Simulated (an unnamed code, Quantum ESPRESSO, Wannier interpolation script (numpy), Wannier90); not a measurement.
# VAu4: intrinsic Hall effects, part 4 of 4

How large a transverse current does the Berry curvature of VAu4 drive, and how does it follow the filling?

Quantum ESPRESSO and Wannier90; PBE, plane waves, spinors with spin–orbit coupling; Wannier interpolation.

So far. Step 9 (Sums over the zone): On the meshes from coarse to fine the spin Hall component z:xy at 300 K reads 457, 453 and 450 (hbar/e) S/cm. The last step changes it by under 1 %, so at the Fermi energy the sum has settled for this model.

### 10. Spin Hall conductivity by postw90

Level of this step: PBE plane-wave DFT on spinors with spin-orbit coupling, PseudoDojo norm-conserving fully relativistic potentials; Wannier interpolation, rigid bands, intrinsic parts; majority spin along the axis (Wannier90).

postw90 gives one component by its own formula, as a check of size and sign.

The input, w.win:

```
(the same file with)
berry = true
berry_task = shc
shc_method = qiao
berry_kmesh = 12 12 12
shc_alpha = 1
shc_beta = 2
shc_gamma = 3
kubo_adpt_smr = false
kubo_smr_fixed_en_width = 0.05
fermi_energy_min = 18.4937
fermi_energy_max = 20.4937
fermi_energy_step = 0.1
```

On the command line:

```
> OMP_NUM_THREADS=1 mpirun -n 8 postw90.x w > shc.out
```

Log:

```text
[excerpt: banners, tables of k-points and intermediate centres left out]
                                    SYSTEM
                                    ------
                              Lattice Vectors (Ang)
                    a_1    -3.245525   3.245525   2.015028
                    a_2     3.245525  -3.245525   2.015028
                    a_3     3.245525   3.245525  -2.015028
                   Unit Cell Volume:      84.90066  (Ang^3)
                        Reciprocal-Space Vectors (Ang^-1)
                    b_1    -0.000000   0.967977   1.559081
                    b_2     0.967977  -0.000000   1.559081
                    b_3     0.967977   0.967977   0.000000
 *----------------------------------------------------------------------------*
 |   Site       Fractional Coordinate          Cartesian Coordinate (Ang)     |
 +----------------------------------------------------------------------------+
 | v    1   0.00000   0.00000   0.00000   |    0.00000   0.00000   0.00000    |
 | au   1   0.60342   0.20474   0.80816   |    1.32900   3.91681   0.00000    |
 | au   2   0.39658   0.79526   0.19184   |    1.91652  -0.67128   2.01503    |
 | au   3   0.20474   0.39658   0.60133   |    2.57424   1.32900  -0.00000    |
 | au   4   0.79526   0.60342   0.39867   |    0.67128   1.91652   2.01503    |
 *----------------------------------------------------------------------------*
 *-------------------------------- POSTW90 -----------------------------------*
 |  Number of Wannier Functions               :                90             |
 |  Number of electrons per state             :                 1             |
 |  Scissor shift applied to conduction bands :             0.000             |
 |  Number of valence bands                   :       not defined             |
[... cut ...]
 +----------------------------------------------------------------------------+
 | Completeness relation is fully satisfied [Eq. (B1), PRB 56, 12847 (1997)]  |
 +----------------------------------------------------------------------------+
 |                  b_k Vectors (Ang^-1) and Weights (Ang^2)                  |
 |                  ----------------------------------------                  |
 |            No.         b_k(x)      b_k(y)      b_k(z)        w_b           |
 |            ---        --------------------------------     --------        |
 +----------------------------------------------------------------------------+
 |                           b_k Directions (Ang^-1)                          |
 |                           -----------------------                          |
 |            No.           x           y           z                         |
 |            ---        --------------------------------                     |
 +----------------------------------------------------------------------------+
 Reading restart information from file w.chk :
 written on   at 03:27:39 ... done
 Reading overlaps from w.mmn in get_AA_R
 Reading spin matrices from w.spn in get_SS_R : Created
 Reading spin matrices from w.spn in get_SHC_R : Created
 Reading overlaps from w.mmn in get_SHC_R
 Properties calculated in module  b e r r y
   * Spin Hall Conductivity
     Qiao's SHC (Phys.Rev.B 98.214402)
     Fermi energy scan
 Calculation started
   k-points       wall      diff
 Interpolation grid: 12 12 12
 Using fixed smearing
       fixed smearing width    0.050 eV
 Output data files related to Spin Hall conductivity:
   * w-shc-fermiscan.dat
 All done: postw90 exiting
[key lines of the parts left out:]
|  Fermi energy     :      21 steps from   18.494 to   20.494 eV             |
```

T = 0 K, mesh [12, 12, 12]. Spin Hall conductivity, z:xy against shift of the Fermi energy, zero at the Fermi energy typed for the model:

| shift of the Fermi energy (eV) | spin Hall conductivity, z:xy ((hbar/e) S/cm) |
| --- | --- |
| -1.000 | 369 |
| -0.900 | 154 |
| -0.800 | 207 |
| -0.700 | 277 |
| -0.600 | 322 |
| -0.500 | 247 |
| -0.400 | 311 |
| -0.300 | 377 |
| -0.200 | 266 |
| -0.100 | 372 |
| 0.000 | 368 |
| 0.100 | 536 |
| 0.200 | 540 |
| 0.300 | 663 |
| 0.400 | 187 |
| 0.500 | 70.2 |
| 0.600 | 224 |
| 0.700 | -89.9 |
| 0.800 | 114 |
| 0.900 | 309 |
| 1.000 | 106 |

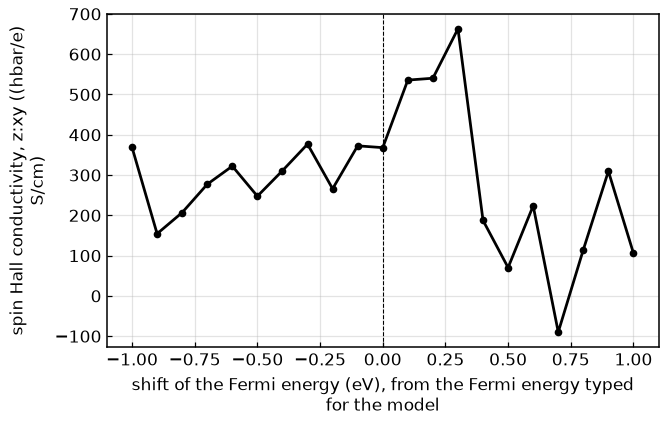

Spin Hall conductivity, z:xy against shift of the Fermi energy.

The scan is centred on the Fermi energy typed for the model. At zero temperature and on this coarse mesh it is a rough check: at zero shift it gives 368, and the dense sum at 300 K gave 450 for this component. The two also damp close pairs of states differently (0.05 and 0.02 eV), which matters where spin–orbit splittings are that small.

### 11. By hand

The volume an atom is 16.98 Å³, and its cube root, d = 2.57 Å, serves as a length scale. One conductance quantum over that length gives (e²/h)/d = 3.874×10⁻⁵ S / 2.57×10⁻⁸ cm = 1507 S/cm. The computed -1176 S/cm is -0.78 of that. For a sample with a resistivity of 50 μΩ cm (σ = 2×10⁴ S/cm, a value assumed for the example) the Hall angle would be -1176/20000 = -5.9 %.

### 12. What came out

```yaml
state: ferromagnetic
anomalous_hall_conductivity_at_300_k_yz_zx_xy: 0, 0, -1176 S/cm
anomalous_nernst_conductivity_at_300_k_yz_zx_xy: 0, 0, 1.19 A/(m K)
spin_hall_conductivity_z_xy_spin_current_field_at_300_k: 450 (hbar/e) S/cm
wannier_functions: 90, miss along the path 5.8 meV r.m.s. near the Fermi energy
```

**Reading.** At 300 K the intrinsic Hall conductivity along the spin axis is -1176 S/cm. The spin Hall conductivity z:xy is 450 (hbar/e) S/cm, a sizeable value. Within ±1.0 eV this spin Hall component is largest in size, about 801, with the Fermi energy shifted by 0.15 eV; away from zero shift the mesh wasn't checked. A shift of the Fermi energy by ±0.1 eV moves the largest component between -1249 and -926 S/cm. The Nernst value follows the slope of the Hall curve: the Mott formula on that slope gives 1.3 A/(m K) against 1.2 from the full integral. The curvature on the map reaches about 147 Å². The search found 16 touching points with a Chern number within 0.2 eV of the Fermi energy; their charges sum to +6, so the list is not whole. In the results only the spin Hall component with the spin along the moments is given; where spin–orbit splittings are small, it also hangs on the damping of close pairs (0.02 eV here). Only the intrinsic part is computed; wherever there are carriers, scattering adds side-jump and skew parts of either sign. The typed magnetic state was kept; it was not shown to be the lowest, and a real sample may order otherwise. The cell comes from a database of computed structures and need not be a phase that has been made.

[Logs and program files are shortened in this print: banners, set-up blocks, solver, clock and traceback lines can be left out without a mark of their own.]

[Logs are printed without paths, hosts, clocks, repeated set-up lines and the standing remarks that a program may print on its own settings, such as how far it seeks lower states.]

[Hosts, paths, dates, database ids (printed as entryN), source tags and the programs' standing remarks are cut or masked in the printed files.]

[Where a cell is said to come from a database of computed structures, the database is the Materials Project.]

[Lattice constants of own cells that a recipe calls measured were typed without a cited source.]

[This study's Quantum ESPRESSO runs used version 7.5.]
